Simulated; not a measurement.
**Two runs on CS₂**

System: CS₂ (3 atoms in the cell).
Method of run A: DFT PBE+D3(BJ), scalar-relativistic, plane waves, PAW, no spin polarisation.

The structure was made by a generator, so it may or may not be a known phase. Text and figures count atoms from 1; the logs count them from 0 in places.

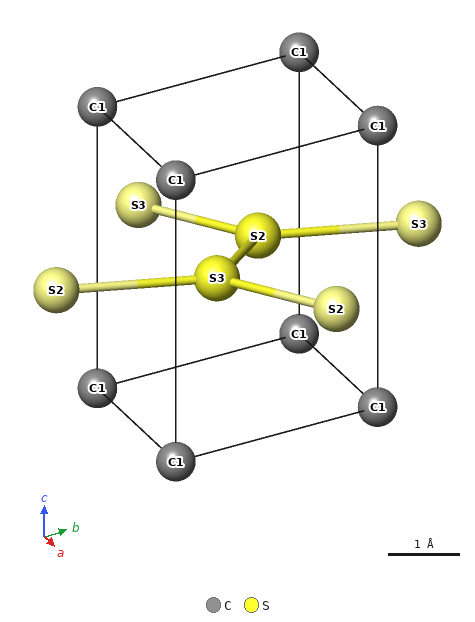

Figure 1. The structure (ball-and-stick view of the cell of the calculation, seen slightly off an axis; neighbours outside the cell are drawn fainter; atoms are numbered from 1 in the order of the input).

Input, run A:
```yaml
crystal:
  lattice:
    - [4.10644623, 0.0, 0.0]
    - [-2.05322311, 3.55628675, 0.0]
    - [0.0, 0.0, 4.14641046]
  atoms:
    - { symbol: C, position: [0.0, 0.0, 0.0] }
    - { symbol: S, position: [0.33333333, 0.66666667, 0.5] }
    - { symbol: S, position: [0.66666667, 0.33333333, 0.5] }
basis:
  ecutwfc: 420
kpoints:
  mp_grid: { grid: [6, 6, 4] }
hamiltonian:
  xc: pbe
  dispersion: d3bj
scf:
  occupations: { method: gaussian, width: 0.1 }
  lower_state_search: "off"
output:
  forces: true
  stress: true
  eigenvalues: true
```

Launched with:
```bash
dft run input.yaml --threads 1 --pin off --max-ram 2560MiB --backend cpu --events-out ev --progress --plain --runs-dir out
```

Hardware: 1 thread of Arm Neoverse V1, 24 GiB of memory available, shared host.

Output, shortened to warnings, some set-up lines, iterations and results (run A):
```
Basis set: ecut = 420 eV, 1177 PW (Γ), exchange–correlation on 60×60×60 points (8 copies of the dense FFT grid, shifted against one another)
Symmetry: 24 space group operations
k-points: 21 of 144
Initial density: superposition of atomic densities (neutral atoms: chi_scale 0, normalization atom), corrected by the library's trained network
[...]
SCF iter   1: F=—  HF=-2047.085673 eV  |F-HF|=—  |Δ(HF+E_count)|=         —  Δρ=7.21e-3  dr2=2.80e-2  ethr=1.77e-3  ⟨swp⟩=5.5  Hψ=1557  notcnv=0
SCF iter   2: F=—  HF=-2047.082006 eV  |F-HF|=—  |Δ(HF+E_count)|=   3.67e-3  Δρ=3.95e-3  dr2=1.27e-2  ethr=1.75e-4  ⟨swp⟩=1.0  Hψ=420  notcnv=0
SCF iter   3: F=—  HF=-2047.081401 eV  |F-HF|=—  |Δ(HF+E_count)|=   6.05e-4  Δρ=8.12e-4  dr2=5.83e-4  ethr=7.91e-5  ⟨swp⟩=1.0  Hψ=252  notcnv=0
SCF iter   4: F=—  HF=-2047.081415 eV  |F-HF|=—  |Δ(HF+E_count)|=   1.37e-5  Δρ=1.84e-4  dr2=1.82e-5  ethr=3.64e-6  ⟨swp⟩=2.0  Hψ=400  notcnv=0
SCF iter   5: F=—  HF=-2047.081463 eV  |F-HF|=—  |Δ(HF+E_count)|=   4.85e-5  Δρ=4.27e-5  dr2=8.02e-7  ethr=1.14e-7  ⟨swp⟩=2.2  Hψ=421  notcnv=0
SCF iter   6: F=-2047.081464 eV  HF=-2047.081464 eV  |F-HF|=1.72e-8  |Δ(HF+E_count)|=   6.22e-7  Δρ=8.06e-6  dr2=3.36e-8  ethr=6.25e-10  ⟨swp⟩=5.0  Hψ=1150  notcnv=0
SCF 1 converged in 6 iterations: F = -2047.081464 eV  dr2 = 3.36e-8
SCF converged after 6 iterations
Free energy (F): -2047.081464 eV
Harris-Foulkes:  -2047.081464 eV  (|F-HF|=1.72e-8)
Internal energy: -2047.061168 eV  (E = F + TS)
E sigma→0 (E₀):  -2047.071316 eV
Entropy (-TS):   -0.020296 eV (-6.765 meV/atom)
Fermi energy:    4.025503 eV
--- Per-component energies (eV) ---
  E_band       = -33.212815
  E_kinetic    = 275.207660
  E_local      = -341.285380  (includes V_loc(G=0)·N_el)
  E_nonlocal   = 88.122913
  E_hartree    = 89.841431
  E_xc         = -232.628749
  E_vxc        = -221.482091  (∫ρ·V_xc dr)
  E_paw        = -1297.069858  (= ΣΔE_a)
  E_vpaw       = -13.457567  (= ΣTr[D̂ρ^β])
  E_aug_tail   = 0.000004  (compensation charges beyond the density's cutoff)
  E_ewald      = -628.536187
  E_disp       = -0.713001  (pairwise vdW)
  E_smearing   = -0.020296  (= −TS)
  E_closure    = -0.000000  (closes the sum)
  Σ components = -2047.081464   (vs F -2047.081464, Δ=0.00e0)
--- Forces (eV/Å), atoms counted from 1 ---
  atom   1  C      0.00000000     0.00000000     0.00000000
  atom   2  S      0.00000000    -0.00000000     0.00000000
  atom   3  S     -0.00000000     0.00000000     0.00000000
  max |Σ_I F_I| component: 7.40e-17 eV/Å
--- Stress (GPa, compression-positive) ---
       -6.272749      -0.000000       0.000000
        0.000000      -6.272749       0.000000
        0.000000       0.000000     -13.697697
  P = ⅓ Tr σ = -8.7477 GPa (-87.477 kbar)
```

The input of run B differs as follows (lines with − go, lines with + come):
```diff
-    - { symbol: C, position: [0.0, 0.0, 0.0] }
+    - { symbol: C, position: [0.0, 0.0, 0.0], spin: 1.0 }
+  populations: true
+magnetization:
+  spin_polarized: true
```

Predict how the results change.

With the same functional and potentials, run B lies 82.5 meV per atom lower. The pressure goes from −8.75 to −7.53 GPa. With spin allowed, the absolute moment of the cell comes to 1.76 μB. Exchange favours parallel spins in the open shell, so the polarised state lies below the unpolarised one. The SCF takes 14 iterations against 6.

Output, shortened to warnings, some set-up lines, iterations and results (run B):
```
Basis set: ecut = 420 eV, 1177 PW (Γ), exchange–correlation on 60×60×60 points (8 copies of the dense FFT grid, shifted against one another)
Symmetry: 24 space group operations
k-points: 21 of 144
[...]
SCF iter   1: F=—  HF=-2047.332627 eV  |F-HF|=—  |Δ(HF+E_count)|=         —  Δρ=1.85e-2 (↑1.85e-2 ↓1.47e-2)  dr2=4.01e-1  dr2_m=7.71e-2  M=1.336 μB ∫|m|=1.479 μB  β_m=1.00  …
SCF iter   2: F=—  HF=-2047.328788 eV  |F-HF|=—  |Δ(HF+E_count)|=   3.84e-3  Δρ=9.59e-3 (↑9.59e-3 ↓9.27e-3)  dr2=1.62e-1  dr2_m=1.04e-2  M=1.371 μB ∫|m|=1.659 μB  β_m=1.00  …
SCF iter   3: F=—  HF=-2047.311425 eV  |F-HF|=—  |Δ(HF+E_count)|=   1.74e-2  Δρ=2.81e-3 (↑2.81e-3 ↓2.46e-3)  dr2=1.66e-2  dr2_m=1.07e-3  M=1.362 μB ∫|m|=1.720 μB  β_m=1.00  …
SCF iter   4: F=—  HF=-2047.318451 eV  |F-HF|=—  |Δ(HF+E_count)|=   7.03e-3  Δρ=1.09e-3 (↑1.09e-3 ↓7.36e-4)  dr2=1.09e-3  dr2_m=8.83e-5  M=1.347 μB ∫|m|=1.734 μB  β_m=1.00  …
SCF iter   5: F=—  HF=-2047.324152 eV  |F-HF|=—  |Δ(HF+E_count)|=   5.70e-3  Δρ=1.30e-3 (↑1.30e-3 ↓3.27e-4)  dr2=2.66e-3  dr2_m=1.83e-4  M=1.353 μB ∫|m|=1.762 μB  β_m=1.00  …
[... 5 lines ...]
SCF iter  11: F=—  HF=-2047.328928 eV  |F-HF|=—  |Δ(HF+E_count)|=   6.18e-5  Δρ=1.04e-5 (↑8.97e-6 ↓1.04e-5)  dr2=2.56e-9  dr2_m=5.10e-8  M=1.344 μB ∫|m|=1.765 μB  β_m=0.78  …
SCF iter  12: F=-2047.328929 eV  HF=-2047.328929 eV  |F-HF|=8.31e-9  |Δ(HF+E_count)|=   1.80e-7  Δρ=5.26e-6 (↑5.26e-6 ↓3.00e-6)  dr2=6.96e-9  dr2_m=9.32e-9  M=1.344 μB …
SCF iter  13: F=-2047.328929 eV  HF=-2047.328929 eV  |F-HF|=3.28e-9  |Δ(HF+E_count)|=   2.16e-8  Δρ=3.13e-6 (↑3.13e-6 ↓1.70e-6)  dr2=6.65e-9  dr2_m=2.84e-9  M=1.343 μB …
SCF iter  14: F=-2047.328929 eV  HF=-2047.328929 eV  |F-HF|=1.54e-10  |Δ(HF+E_count)|=   3.25e-9  Δρ=7.21e-7 (↑7.21e-7 ↓2.17e-7)  dr2=3.40e-10  dr2_m=1.00e-10  M=1.343 μB …
SCF 1 converged in 14 iterations: F = -2047.328929 eV  dr2 = 3.40e-10
SCF converged after 14 iterations
Magnetization: 1.3434 μB (8.6717 up, 7.3283 down)
Absolute magnetization: 1.7644 μB (∫|ρ↑−ρ↓|, with the PAW one-centre terms)
Spin contamination: 0.1908 ħ² per cell (⟨S²⟩ above its minimum at these occupations)
Per-site moments (μB) at R_I (Å): [(1.3784449178335283, 1.2991554265954635), (-0.0685002767820217, 0.9779788568625397), (-0.06850027678202172, 0.9779788568625397)]
Free energy (F): -2047.328929 eV
Harris-Foulkes:  -2047.328929 eV  (|F-HF|=1.54e-10)
Internal energy: -2047.321851 eV  (E = F + TS)
E sigma→0 (E₀):  -2047.325390 eV
Entropy (-TS):   -0.007078 eV (-2.359 meV/atom)
Fermi energy:    4.029658 eV
--- Per-component energies (eV) ---
  E_band       = -33.236223
  E_kinetic    = 277.705985
  E_local      = -343.454116  (includes V_loc(G=0)·N_el)
  E_nonlocal   = 88.086378
  E_hartree    = 90.517385
  E_xc         = -233.580220
  E_vxc        = -222.726429  (∫ρ·V_xc dr)
  E_paw        = -1297.348078  (= ΣΔE_a)
  E_vpaw       = -13.882854  (= ΣTr[D̂ρ^β])
  E_aug_tail   = 0.000004  (compensation charges beyond the density's cutoff)
  E_ewald      = -628.536187
  E_disp       = -0.713001  (pairwise vdW)
  E_smearing   = -0.007078  (= −TS)
  E_closure    = -0.000000  (closes the sum)
  Σ components = -2047.328929   (vs F -2047.328929, Δ=0.00e0)
--- Forces (eV/Å), atoms counted from 1 ---
  atom   1  C     -0.00000000     0.00000000     0.00000000
  atom   2  S      0.00000000    -0.00000000     0.00000000
  atom   3  S     -0.00000000     0.00000000     0.00000000
  max |Σ_I F_I| component: 1.48e-16 eV/Å
--- Stress (GPa, compression-positive) ---
       -6.327662       0.000000       0.000000
        0.000000      -6.327662       0.000000
        0.000000       0.000000      -9.933910
  P = ⅓ Tr σ = -7.5297 GPa (-75.297 kbar)
--- Löwdin populations: 3 sites ---
  site symbol       q [e]    m [muB]
     0      C      4.2102     1.5900
     1      S      5.8227    -0.1271
     2      S      5.8227    -0.1271
  spilling = 0.009020 (of n_electrons = 16.000000)
```

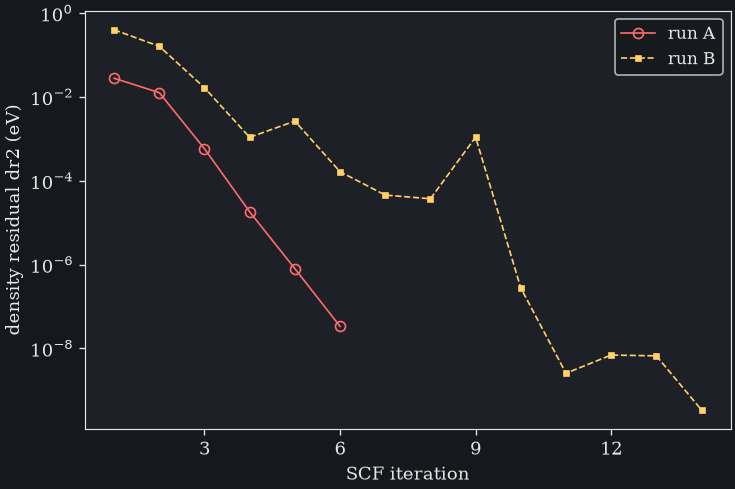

Figure 2. Convergence of the two runs: density residual dr2 against the SCF iteration. Run A takes 6 iterations in all, and run B takes 14.

The two runs side by side:

```csv
quantity,run A,run B
outcome,converged,converged
free energy per atom (eV),−682.3605,−682.4430
"energy per atom, smearing taken to zero (eV)",−682.3571,−682.4418
gap on the mesh (eV),0.00,0.00
pressure (GPa),−8.75,−7.53
largest force (eV/Å),0.000,0.000
SCF iterations,6,14
irreducible k-points,21,21
plane waves at Γ,1177,1177
net moment of the cell (μB),–,1.34
absolute moment of the cell (μB),–,1.76
wall time (shared host),1.1 s,3.8 s
```

For run B: The cell is under a tension of 7.5 GPa at this level, so it is not at its equilibrium volume.
